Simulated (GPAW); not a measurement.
System: AlInSb₂, space group P-4m2 (No. 115).

Input file:
```
from ase import Atoms
from ase.eos import EquationOfState
from ase.io import Trajectory
from ase.units import GPa
from gpaw import GPAW, PW

atoms = Atoms(['Sb', 'Sb', 'In', 'Al'],
              cell=[[4.50616554, 0.0, 0.0],
                    [0.0, 4.50616554, 0.0],
                    [0.0, 0.0, 6.34882299]],
              scaled_positions=[[0.5, 0.0, 0.76663463],
                                [0.0, 0.5, 0.23336537],
                                [0.5, 0.5, 0.5],
                                [0.0, 0.0, 0.0]],
              pbc=True)

traj = Trajectory('eos.traj', 'w')
volumes, energies = [], []
for x in [0.94, 0.96, 0.98, 1.0, 1.02, 1.04, 1.06]:
    a = atoms.copy()
    a.set_cell(atoms.cell * x**(1 / 3), scale_atoms=True)
    calc = GPAW(mode=PW(600),
                xc='LDA',
                kpts={'size': (5, 5, 4), 'gamma': True},
                occupations={'name': 'fermi-dirac', 'width': 0.05},
                nbands=37,
                convergence={'density': 1e-05, 'energy': 1e-05},
                maxiter=150,
                txt=f'eos-{x:.2f}.txt')
    a.calc = calc
    energies.append(a.get_potential_energy(force_consistent=True))
    volumes.append(a.get_volume())
    p = -a.get_stress()[:3].mean() / GPa
    calc.write(f'eos-{x:.2f}.gpw')
    traj.write(a)
    print(f'{x:.2f} {volumes[-1]:10.4f} A^3 {energies[-1]:14.6f} eV {p:9.3f} GPa', flush=True)

v0, e0, B = EquationOfState(volumes, energies, eos='birchmurnaghan').fit()
print(f'V0 = {v0:.4f} A^3, E0 = {e0:.6f} eV, B0 = {B / GPa:.2f} GPa')
```

Command:
```bash
OMP_NUM_THREADS=1 python run.py
```

Method: PAW DFT in plane waves, on a grid or in atomic orbitals, no spin polarisation; energies at scaled volumes of the given cell, shape and fractions fixed, counted from the fit's minimum, third-order Birch-Murnaghan fit (GPAW 26.7.0). Level: LDA.

| setting | value |
| --- | --- |
| k mesh | 5×5×4 |
| occupations | Fermi–Dirac |
| smearing width | 0.05 eV |
| potentials | GPAW PAW data sets (gpaw data 1.2.1) |
| wave cutoff | 600 eV |
| program settings | basis pw |

Predict the energy and pressure against volume. The volume takes the values 30.30, 30.94, 31.58, 32.23, 32.87, 33.52, 34.16 Å³/atom.

A third-order Birch–Murnaghan fit gives V0 = 30.68 Å³/atom, B0 = 52.9 GPa and B′ = 5.6. The energy is 0.83 meV/atom at volume 30.30 Å³/atom and 51.46 meV/atom at 34.16 Å³/atom; the lowest computed point is at volume 30.94 Å³/atom (0.36 meV/atom), and no other minimum shows. The pressure falls from 0.65 GPa at volume 30.30 Å³/atom to −4.25 GPa at 34.16 Å³/atom, and changes sign near 30.67 Å³/atom.

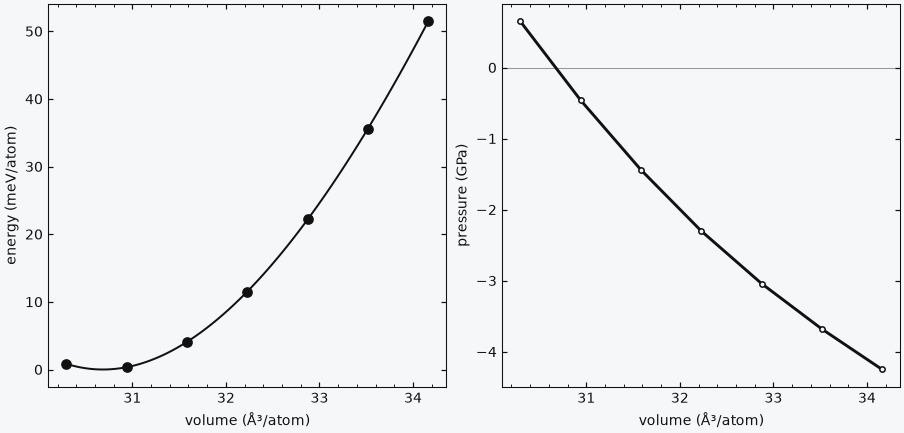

Limits of the calculation: shape and atomic fractions are frozen while scaling, which makes layered, chain and framework solids too stiff.

The LDA equation of state behind this (4 atoms in its input) took 6.1 min (wall time) on one thread of Intel Xeon at 2.7 GHz. The host was shared, so the time is rough.
